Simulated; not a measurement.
# Single-point calculation, with input and output: SiIF₂ (charge +1)

- system: SiIF₂, charge +1
- method: RKS r2SCAN-D4/def2-TZVPP

The geometry comes from this level: PBE0-D4/def2-TZVP.

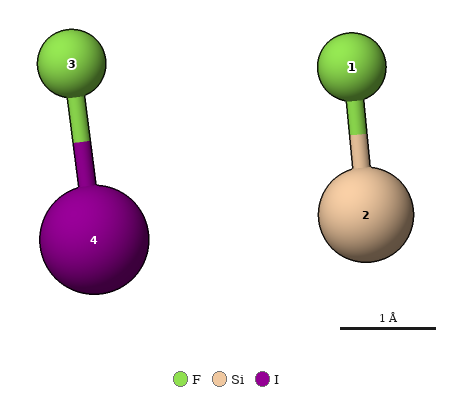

The input geometry (ball-and-stick view, seen on its broad side; atoms are numbered from 1 in the order of the input). Bond lengths as drawn: F–I 1.87 Å and F–Si 1.56 Å.

The input:
```yaml
crystal:
  periodic: [false, false, false]
  atoms:
    - {symbol: F, position_ang: [1.233868, 0.601982, -0.318452]}
    - {symbol: Si, position_ang: [0.055103, -0.061696, 0.461807]}
    - {symbol: F, position_ang: [-0.432322, 1.847762, -2.409852]}
    - {symbol: I, position_ang: [-1.804486, 1.030661, -1.436436]}
basis:
  gaussian: {orbitals: def2-TZVPP}
total_charge: 1
hamiltonian: {xc: r2scan, dispersion: d4}
```

Launch command:
```bash
dft run in.yaml --threads 2 --pin off --events-out ev --progress --plain --max-ram 4352MiB
```

Output:
```
Functional definition: r2SCAN
  name "r2SCAN"
  cite "Furness, Kaplan, Ning, Perdew & Sun, J. Phys. Chem. Lett. 11, 8208 (2020) doi:10.1021/acs.jpclett.0c02405"
  cite "Furness, Kaplan, Ning, Perdew & Sun, J. Phys. Chem. Lett. 11, 9248 (2020) doi:10.1021/acs.jpclett.0c03077"
  parent r2scan
  parameter k0 = 0.174
  parameter k1 = 0.065
  parameter a1 = 4.9479
  exchange = r2scan_x(k0 = k0, k1 = k1, a1 = a1)
  correlation = r2scan_c
967 factors; their error is unknown
mean field evaluation 1: about -21391.7916 eV, gradient 1.0e2 eV
mean field evaluation 2: about -21074.1434 eV, gradient 3.2e2 eV
mean field evaluation 4: about -21397.6293 eV, gradient 5.4e1 eV
mean field evaluation 8: about -21406.8447 eV, gradient 1.2e0 eV
mean field evaluation 16: about -21406.8195 eV, gradient 1.4e-3 eV
mean field -21406.81947074 eV, -786.6861054864 hartree, gradient 6.0e-5 eV, S^2 0.000000; 0 other end points of the search recorded, 0 dependent functions left out
reference -21406.81948050 eV, -786.6861058449 hartree; 28, 28 occupied and 126, 126 virtual orbitals, 967 factors
Total energy: -21406.84098076 eV, -786.6868959649 hartree
```

Key numbers:

```json
{"quantity": "outcome", "value": "converged"}
{"quantity": "total energy", "value": "−21406.8410 eV"}
{"quantity": "mean-field energy", "value": "−21406.8195 eV"}
{"quantity": "dispersion energy", "value": "−0.0215 eV"}
{"quantity": "SCF solution under orbital rotations", "value": "stable"}
{"quantity": "hardware", "value": "2 threads of Intel Xeon, 15 GiB of memory available, shared host"}
{"quantity": "wall time", "value": "2 s (CPU time 3.7 s)"}
{"quantity": "peak memory", "value": "0.21 GiB"}
```
